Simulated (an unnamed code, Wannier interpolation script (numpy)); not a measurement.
## Strain and the Hall conductivities of CdAg

How sensitive is the Hall response of CdAg to the lattice?

Calculated with the unnamed code; PBEsol, plane waves, spinors with spin–orbit coupling; Wannier interpolation.

**1. The starting structure**

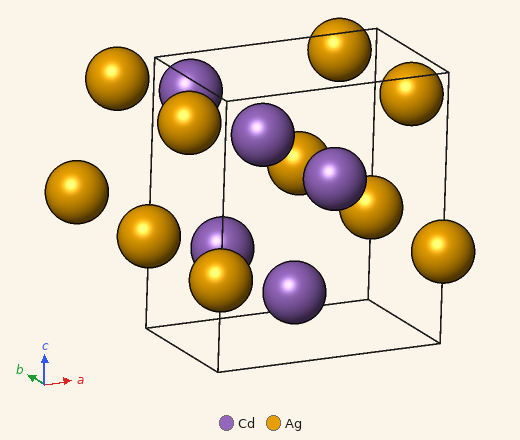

The starting structure, seen slightly off an axis (cadmium purple, silver orange). 1×2×1 cells are drawn. This picture shows the conventional cell, with its axes. Some periodic images of atoms are drawn too.

The cell is taken from the Materials Project. The cell comes from a database of computed structures and need not be a phase that has been made.

**2. The state with spin–orbit coupling, the unnamed code**

Without spin–orbit coupling the spin Hall conductivity of a non-magnetic crystal vanishes, so the run uses two-component states. It also sets the energy scale for the windows of the Wannier step. A path through the zone is solved too, as a test for the model.

Contents of input.yaml:

```yaml
crystal:
  lattice:
    - [4.75954147, 0.0, 0.0]
    - [0.0, 1.47539516, 2.70021891]
    - [0.0, -1.47539516, 2.70021891]
  atoms:
    - { symbol: Cd, position: [0.5, 0.66055845, 0.66055845] }
    - { symbol: Ag, position: [0.0, 0.33944155, 0.33944155] }
kpoints:
  mp_grid: { grid: [5, 8, 8] }
  band_path:
    path:
      - [0.0, 0.0, 0.0]
      - [0.0, 0.5, 0.5]
      - [0.0, 0.6753622105, 0.3246377895]
      - [0.0, 0.3246377895, -0.3246377895]
      - [0.0, 0.0, 0.0]
      - [0.5, 0.0, 0.0]
    npoints: 15
scf:
  occupations: { method: fermi_dirac, width: 0.05 }
  n_extra_bands: 15
  max_iter: 120
hamiltonian:
  xc: pbesol
magnetization:
  noncollinear: true
  spin_orbit: true
output:
  write_bands: true
  eigenvalues: true
checkpoint:
  write: ck
```

Command:

```sh
dft run input.yaml --threads 4 --pin off --max-ram 9216MiB --backend cpu --events-out ev --progress --plain --runs-dir out
```

Numbers of over 12 decimals in the logs are rounded to 6 here.

What it wrote:

```text
scf.n_extra_bands = 15 over 39 filled bands (N_el = 39.0): the run solves 54 bands
Engine: dft, x86_64-unknown-linux-gnu
Pseudopotentials: kind: paw_fr
Pseudopotential: Cd, paw_fr, valence charge 20, recommended cutoff 420 eV (normal), Cd.paw#standard-fr
Pseudopotential: Ag, paw_fr, valence charge 19, recommended cutoff 420 eV (normal), Ag.paw#standard-fr
Functional definition: PBEsol
[...]
k-point 0: bands = [... 35 lower, 11.9862, 12.2515, 12.2515, 14.6472, 14.6472, 17.6022, 17.6022, 28.7813, ... 11 higher]
  k-point 1: bands = [... 35 lower, 11.7574, 12.1239, 12.1287, 15.4911, 15.4917, 17.7471, 17.7472, 27.1528, ... 11 higher]
  k-point 2: bands = [... 35 lower, 11.9209, 12.1301, 12.1311, 17.3215, 17.3219, 18.2949, 18.2951, 22.6640, ... 11 higher]
  k-point 62: bands = [... 35 lower, 12.7061, 14.4339, 14.4704, 15.2114, 15.2224, 17.3257, 17.3648, 18.4874, ... 11 higher]
[key lines of the parts left out:]
SCF converged after 9 iterations
Magnetization: |M| = 0.0000 μB,  M = (+0.0000, +0.0000, +0.0000) μB
Free energy (F): -15711.320486 eV
Fermi energy:    16.132415 eV
```

It took 7.5 s on 4 threads of Intel Xeon Gold 6455B (Sapphire Rapids), shared host; peak memory 0.68 GiB; 26 s of CPU time.

Numbers from this step:

```
Fermi energy : 16.13 eV
```

The run, held to time reversal, converged; its Fermi energy lies at 16.13 eV on this program's zero.

**3. Overlaps and projections**

The dense sums are done on a tight-binding model made from this coarse mesh. The frozen window covers the Fermi energy, where the model has to be best; the outer window reaches high to give the trial orbitals states to project on.

Trial orbitals: Cd 5s, Cd 5p, Cd 4d, Ag 5s, Ag 5p and Ag 4d (36 spinor functions). The windows are counted from the Fermi energy of the run before: outer to 35.0 eV above it, frozen to 3.0 eV.

input.yaml, the sections that differ from step 2:

```yaml
kpoints:
  mp_grid: { grid: [5, 8, 8] }
checkpoint:
  read: ck
output:
  wannier:
    kmesh: [3, 5, 5]
    projections:
      - { species: Cd, l: s, shell: 5 }
      - { species: Cd, l: p, shell: 5 }
      - { species: Cd, l: d, shell: 4 }
      - { species: Ag, l: s, shell: 5 }
      - { species: Ag, l: p, shell: 5 }
      - { species: Ag, l: d, shell: 4 }
    seedname: w
    disentanglement: { window: [6.04, 51.12], frozen_window: [6.04, 19.13] }
# crystal, scf, hamiltonian, magnetization: as in step 2
```

What it wrote:

```text
Cd: the file doesn't list 5p, so it is added from the neutral free atom; the dataset's partial waves leave at most 1.4e-2 of an orbital's norm unspanned inside its sphere
Ag: the file doesn't list 5p, so it is added from the neutral free atom; the dataset's partial waves leave at most 1.1e-2 of an orbital's norm unspanned inside its sphere
[...]
Crystal: 2 atoms, lattice volume = 37.923 Å³
[...]
k-point 0: bands = [... 35 lower, 11.9861, 12.2514, 12.2514, 14.6472, 14.6472, 17.6021, 17.6021, 28.7813, ... 11 higher]
  k-point 1: bands = [... 35 lower, 11.7573, 12.1238, 12.1286, 15.4911, 15.4917, 17.7471, 17.7472, 27.1528, ... 11 higher]
  k-point 2: bands = [... 35 lower, 11.9208, 12.1300, 12.1310, 17.3214, 17.3218, 18.2949, 18.2950, 22.6640, ... 11 higher]
  k-point 62: bands = [... 35 lower, 12.7060, 14.4339, 14.4704, 15.2113, 15.2224, 17.3257, 17.3648, 18.4873, ... 11 higher]
[key lines of the parts left out:]
SCF converged after 3 iterations
Magnetization: |M| = 0.0000 μB,  M = (+0.0000, +0.0000, +0.0000) μB
Free energy (F): -15711.320486 eV
Fermi energy:    16.132400 eV
```

Wall time 14 s (4 threads); peak memory 0.84 GiB.

The run wrote the overlaps, projections and energies for the next step.

**4. Berry-phase sums**

The spin Berry curvature peaks sharply where spin–orbit coupling splits states near the Fermi energy, so the sum is repeated on finer meshes, and a temperature smooths the occupation step.

A script picks the subspace from the projections, lowers the spread by a short descent, and takes spin and orbital operators from the orthonormalised projections. Pairs of states closer than 0.02 eV are damped in the spin and orbital sums (the key broadening serves the optics alone). Meshes are rounded to multiples of the Wannier mesh, and the results are averaged over the point group, which imposes its zeros and equalities. The tops of the windows are set anew from the energies on the Wannier mesh. 

Contents of berry.in:

```
seed = w
model = projections
fermi_energy = 16.13242
temperature = 300
threads = 4
electrons = 23
meshes = 12 20 20  27 45 45  39 65 65
reduce_mesh = true
outer_window = 6.04 50.80
frozen_window = 6.04 19.13
subspace_iterations = 15
spread_steps = 150
start = atomic
broadening = 0.1
plane = -0.0 -0.5 -0.5  0 1 0  0 0 1
plane_points = 61
node_window = 0.2
node_mesh = 14
bands_file = bands.tsv
path = 0 0 0  0 0.5 0.5  0 0.67536221 0.32463779  0 0.32463779 -0.32463779  0 0 0  0.5 0 0
check_window = 1.5
```

Command:

```sh
python berry.py berry.in
```

What it wrote:

```text
Wannier interpolation of Berry-phase quantities

 bands 92, functions 36, k-points 75 (3 5 5), neighbours 8
 states in the outer window: 66 to 74; frozen: 24 to 26
 subspace: Omega_I = 25.6764 A^2 after 15 iterations; least singular value of the projections 1.08e-01; spread descent 150 steps; share on the trial orbitals 0.9917
 total spread 33.4346 A^2
   n      centre (A)                     spread (A^2)
   1    2.5827    0.5840    3.1768     1.1442
   2    2.7514   -0.4554    3.1938     1.1460
   3    2.6316    0.1427    4.2176     1.0968
   4    2.7093   -0.1000    4.1608     1.0965
   5    1.8993    0.0264    3.2823     1.0669
   6    1.8927   -0.2077    3.2476     1.0871
[...]
sums are averaged over 8 operations of the point group (4 with time reversal)
 Fermi level of the model for 23 electrons at 300 K: 15.9667 eV (-166 meV from the typed one)

 bands on the path within 1.5 eV of the Fermi level: miss against the run's own, r.m.s. 84.1 meV, largest 259 meV (306 levels)
 model ready after 18 s

 anomalous Hall conductivity at the Fermi level (S/cm)
   mesh            T = 0: yz          zx          xy    |  T: yz          zx          xy       seconds   points summed
   12   20   20          0.0         0.0         0.0  |         0.0         0.0         0.0       3.2      4800
   27   45   45          0.0         0.0         0.0  |         0.0         0.0         0.0       7.3      9375
   39   65   65          0.0         0.0         0.0  |         0.0         0.0         0.0      19.2     25725
 mesh 12 20 20: spin Hall z:xy x:yz y:zx     -35.0      35.1      25.5; orbital    -289.4    -661.8    -549.6; Nernst   0.000   0.000   0.000
 mesh 27 45 45: spin Hall z:xy x:yz y:zx     -22.7      42.5      29.7; orbital    -246.1    -532.2    -547.5; Nernst   0.000   0.000   0.000
 mesh 39 65 65: spin Hall z:xy x:yz y:zx      13.6       6.0     -28.8; orbital    -247.4    -599.2    -548.1; Nernst   0.000   0.000   0.000
 largest part removed by the averaging on the shifted mesh 12 20 20 (noise of model and mesh): ahc 175, shc 134, ohc 30

 at the Fermi level, T = 300 K: states below 22.999, density of states 0.614 /eV a cell
[...]
plasma energies xx yy zz (eV):    8.742    8.905    8.861
[...]
spin Hall conductivity ((hbar/e) S/cm); rows current, columns field
   x         0.0        0.0        0.0
             0.0        0.0        6.0
             0.0      -64.6        0.0
   y         0.0        0.0       17.0
             0.0        0.0        0.0
           -28.8        0.0        0.0
   z         0.0       13.6        0.0
           -35.6        0.0        0.0
             0.0        0.0        0.0
 orbital (atom-centred) Hall conductivity ((hbar/e) S/cm); rows current, columns field
   x         0.0        0.0        0.0
             0.0        0.0     -599.2
             0.0      741.5        0.0
   y         0.0        0.0      244.5
             0.0        0.0        0.0
          -548.1        0.0        0.0
   z         0.0     -247.4        0.0
           485.1        0.0        0.0
             0.0        0.0        0.0
 Berry curvature dipole D_ab:   0.0000  -0.0271   0.0000   0.1273   0.0000   0.0000   0.0000   0.0000   0.0000

[...]
curvature map on 61 x 61 points: largest |Omega| x y z (A^2)      237.5       65.4      102.7

 touching points of neighbouring bands within 0.2 eV: 1 found (1 s; the search isn't exhaustive)
    k (fractional)              lower band  E-EF (eV)  Chern number
  -0.4207  -0.0137   0.4898       23      -0.166 line or unresolved

 done after 53 s
```

Wall time 54 s (4 threads); peak memory 0.43 GiB; 2.5 min of CPU time.

The model misses the run's bands near the Fermi energy by more than 50 meV r.m.s. or 400 meV, so its sums are not taken as properties.

This step gave:

| Property | Result |
| --- | --- |
| least singular value of the projections | 0.1080 |
| miss along the path near the Fermi energy, r.m.s. | 0.08411 eV |
| miss along the path near the Fermi energy, largest | 0.2591 eV |

**5. The state with spin–orbit coupling, the unnamed code**

The cell is changed (axial strain +0.080, counted from the unstrained cell), and the chain is run anew.

The cell differs from the one that the last finished run ended in (a 4.760 → 4.580 Å, b 3.077 → 3.243 Å, c 3.077 → 3.243 Å, α 57.3 → 51.9°).

input.yaml, the sections that differ from step 3:

```yaml
crystal:
  lattice:
    - [4.57987091, 0.0, 0.0]
    - [0.0, 1.41969965, 2.91623642]
    - [0.0, -1.41969965, 2.91623642]
  atoms:
    - { symbol: Cd, position: [0.5, 0.66055845, 0.66055845] }
    - { symbol: Ag, position: [0.0, 0.33944155, 0.33944155] }
kpoints:
  mp_grid: { grid: [5, 8, 8] }
  band_path:
    path:
      - [0.0, 0.0, 0.0]
      - [0.0, 0.5, 0.5]
      - [0.0, 0.6907501166, 0.3092498834]
      - [0.0, 0.3092498834, -0.3092498834]
      - [0.0, 0.0, 0.0]
      - [0.5, 0.0, 0.0]
    npoints: 15
output:
  write_bands: true
  eigenvalues: true
checkpoint:
  write: ck
# scf, hamiltonian, magnetization: as in step 3
```

Command:

```sh
dft run input.yaml --threads 4 --pin off --max-ram 9216MiB --backend cpu --events-out ev --progress --plain --runs-dir out
```

What it wrote:

```text
[...]
Crystal: 2 atoms, lattice volume = 37.923 Å³
Basis set: ecut = 420 eV, 755 PW (Γ)
Bands: 54, of which v1, the nominal top of the filled ones, is band 39 counted from 1 (38 counted from 0)
Symmetry: 4 space group operations + 4 with time reversal
[...]
k-points: 63 of 320 (time reversal used)
Projection manifold: j_resolved (fully-relativistic pseudo-atomic orbitals)
[...]
k-point 0: bands = [... 35 lower, 11.8710, 12.2193, 12.2193, 15.0822, 15.0822, 18.3734, 18.3734, 26.0607, ... 11 higher]
  k-point 1: bands = [... 35 lower, 11.7767, 12.0158, 12.0214, 15.9328, 15.9357, 18.5243, 18.5257, 25.3807, ... 11 higher]
  k-point 2: bands = [... 35 lower, 11.7890, 11.9732, 11.9763, 17.8236, 17.8257, 19.0799, 19.0814, 23.0257, ... 11 higher]
  k-point 62: bands = [... 35 lower, 12.5286, 14.0288, 14.0340, 14.5518, 14.5567, 16.7259, 16.7417, 17.6120, ... 11 higher]
[key lines of the parts left out:]
SCF converged after 9 iterations
Magnetization: |M| = 0.0000 μB,  M = (+0.0000, +0.0000, +0.0000) μB
Free energy (F): -15711.302171 eV
Fermi energy:    16.048605 eV
```

Run time: 7.8 s. Hardware: 4 threads; peak memory 0.67 GiB; 27 s of CPU time.

Numbers from this step:

| Quantity | Value |
| --- | --- |
| Fermi energy | 16.05 eV |

The run, held to time reversal, converged; its Fermi energy lies at 16.05 eV on this program's zero.

**6. The Wannier set**

The Wannier step is made anew for this run.

Trial orbitals: Cd 5s, Cd 5p, Cd 4d, Ag 5s, Ag 5p and Ag 4d (36 spinor functions). The windows are counted from the Fermi energy of the run before: outer to 35.0 eV above it, frozen to 3.0 eV.

input.yaml, the sections that differ from step 5:

```yaml
kpoints:
  mp_grid: { grid: [5, 8, 8] }
checkpoint:
  read: ck
output:
  wannier:
    kmesh: [3, 5, 5]
    projections:
      - { species: Cd, l: s, shell: 5 }
      - { species: Cd, l: p, shell: 5 }
      - { species: Cd, l: d, shell: 4 }
      - { species: Ag, l: s, shell: 5 }
      - { species: Ag, l: p, shell: 5 }
      - { species: Ag, l: d, shell: 4 }
    seedname: w
    disentanglement: { window: [5.98, 51.04], frozen_window: [5.98, 19.05] }
# crystal, scf, hamiltonian, magnetization: as in step 5
```

What it wrote:

```text
[...]
Crystal: 2 atoms, lattice volume = 37.923 Å³
Basis set: ecut = 420 eV, 755 PW (Γ)
Bands: 54, of which v1, the nominal top of the filled ones, is band 39 counted from 1 (38 counted from 0)
Symmetry: 4 space group operations + 4 with time reversal
[...]
k-points: 63 of 320 (time reversal used)
Projection manifold: j_resolved (fully-relativistic pseudo-atomic orbitals)
[...]
k-point 0: bands = [... 35 lower, 11.8709, 12.2192, 12.2192, 15.0822, 15.0822, 18.3734, 18.3734, 26.0607, ... 11 higher]
  k-point 1: bands = [... 35 lower, 11.7767, 12.0157, 12.0213, 15.9328, 15.9357, 18.5243, 18.5256, 25.3807, ... 11 higher]
  k-point 2: bands = [... 35 lower, 11.7889, 11.9731, 11.9762, 17.8236, 17.8257, 19.0799, 19.0813, 23.0257, ... 11 higher]
  k-point 62: bands = [... 35 lower, 12.5285, 14.0289, 14.0340, 14.5518, 14.5567, 16.7258, 16.7417, 17.6120, ... 11 higher]
[key lines of the parts left out:]
SCF converged after 3 iterations
Magnetization: |M| = 0.0000 μB,  M = (+0.0000, +0.0000, +0.0000) μB
Free energy (F): -15711.302171 eV
Fermi energy:    16.048592 eV
```

Run time: 14 s. Hardware: 4 threads; peak memory 0.84 GiB.

The run wrote the overlaps, projections and energies for the next step.

**7. Interpolation on dense meshes**

The script again builds its own model from the overlaps and sums it.

Contents of berry.in:

```
seed = w
model = projections
fermi_energy = 16.04860
temperature = 300
threads = 4
electrons = 23
meshes = 12 20 20  24 40 40  36 60 60
reduce_mesh = true
outer_window = 5.98 50.27
frozen_window = 5.98 19.05
subspace_iterations = 15
spread_steps = 150
start = atomic
broadening = 0.05
plane = -0.5 -0.5 -0.0  1 0 0  0 1 0
plane_points = 61
node_window = 0.2
node_mesh = 14
bands_file = bands.tsv
path = 0 0 0  0 0.5 0.5  0 0.69075012 0.30924988  0 0.30924988 -0.30924988  0 0 0  0.5 0 0
check_window = 1.5
```

Command:

```sh
python berry.py berry.in
```

What it wrote:

```text
Wannier interpolation of Berry-phase quantities

 bands 88, functions 36, k-points 75 (3 5 5), neighbours 8
 states in the outer window: 64 to 70; frozen: 22 to 28
 subspace: Omega_I = 25.8741 A^2 after 15 iterations; least singular value of the projections 1.02e-01; spread descent 150 steps; share on the trial orbitals 0.9912
 total spread 33.4880 A^2
   n      centre (A)                     spread (A^2)
   1    2.0856    0.5626    3.4585     1.1681
   2    2.0741   -0.5923    3.4901     1.1412
   3    2.2419    0.1577    4.6238     1.0923
   4    2.2420   -0.1483    4.6152     1.0955
   5    2.8529    0.0059    3.5844     1.0794
   6    2.9199   -0.0367    3.6809     1.2952
[...]
sums are averaged over 8 operations of the point group (4 with time reversal)
 Fermi level of the model for 23 electrons at 300 K: 16.0284 eV (-20 meV from the typed one)

 bands on the path within 1.5 eV of the Fermi level: miss against the run's own, r.m.s. 57.5 meV, largest 198 meV (300 levels)
 model ready after 21 s

 anomalous Hall conductivity at the Fermi level (S/cm)
   mesh            T = 0: yz          zx          xy    |  T: yz          zx          xy       seconds   points summed
   12   20   20          0.0         0.0         0.0  |         0.0         0.0         0.0       3.8      4800
   24   40   40          0.0         0.0         0.0  |         0.0         0.0         0.0       5.9      7875
   36   60   60          0.0         0.0         0.0  |         0.0         0.0         0.0      16.5     22575
 mesh 12 20 20: spin Hall z:xy x:yz y:zx      -6.5      64.9     -24.7; orbital    -289.0    -338.5    -598.1; Nernst   0.000   0.000   0.000
 mesh 24 40 40: spin Hall z:xy x:yz y:zx      -8.4     205.6    -161.7; orbital    -297.6    -286.0    -604.0; Nernst   0.000   0.000   0.000
 mesh 36 60 60: spin Hall z:xy x:yz y:zx     -13.0     136.7    -140.2; orbital    -263.8    -304.3    -604.0; Nernst   0.000   0.000   0.000
 largest part removed by the averaging on the shifted mesh 12 20 20 (noise of model and mesh): ahc 60, shc 49, ohc 20

 at the Fermi level, T = 300 K: states below 22.999, density of states 0.575 /eV a cell
[...]
plasma energies xx yy zz (eV):    8.673    8.597    8.236
[...]
spin Hall conductivity ((hbar/e) S/cm); rows current, columns field
   x         0.0        0.0        0.0
             0.0        0.0      136.7
             0.0       17.1        0.0
   y         0.0        0.0       38.6
             0.0        0.0        0.0
          -140.2        0.0        0.0
   z         0.0      -13.0        0.0
            16.4        0.0        0.0
             0.0        0.0        0.0
 orbital (atom-centred) Hall conductivity ((hbar/e) S/cm); rows current, columns field
   x         0.0        0.0        0.0
             0.0        0.0     -304.3
             0.0      518.8        0.0
   y         0.0        0.0      260.5
             0.0        0.0        0.0
          -604.0        0.0        0.0
   z         0.0     -263.8        0.0
           504.4        0.0        0.0
             0.0        0.0        0.0
 Berry curvature dipole D_ab:   0.0000   0.0330   0.0000  -0.0071   0.0000   0.0000   0.0000   0.0000   0.0000

[...]
curvature map on 61 x 61 points: largest |Omega| x y z (A^2)       34.8       30.2       65.8

 touching points of neighbouring bands within 0.2 eV: 2 found (1 s; the search isn't exhaustive)
    k (fractional)              lower band  E-EF (eV)  Chern number
  -0.0103   0.0367  -0.4527       23      -0.028 line or unresolved
   0.3140  -0.0148   0.4710       23      -0.049 line or unresolved

 done after 53 s
```

Run time: 53 s. Hardware: 4 threads; peak memory 0.42 GiB; 2.4 min of CPU time.

The model misses the run's bands near the Fermi energy by more than 50 meV r.m.s. or 400 meV, so its sums are not taken as properties.

This step gave:

```
least singular value of the projections            : 0.1023
miss along the path near the Fermi energy, r.m.s.  : 0.05747 eV
miss along the path near the Fermi energy, largest : 0.1976 eV
```

(Continued in part 2 of 2.)

[Logs and program files are shortened in this print: banners, set-up blocks, solver, clock and traceback lines can be left out without a mark of their own.]

[Logs are printed without paths, hosts, clocks, repeated set-up lines and the standing remarks that a program may print on its own settings, such as how far it seeks lower states.]

[Hosts, paths, dates, database ids (printed as entryN), source tags and the programs' standing remarks are cut or masked in the printed files.]

[Where a cell is said to come from a database of computed structures, the database is the Materials Project.]

[Lattice constants of own cells that a recipe calls measured were typed without a cited source.]
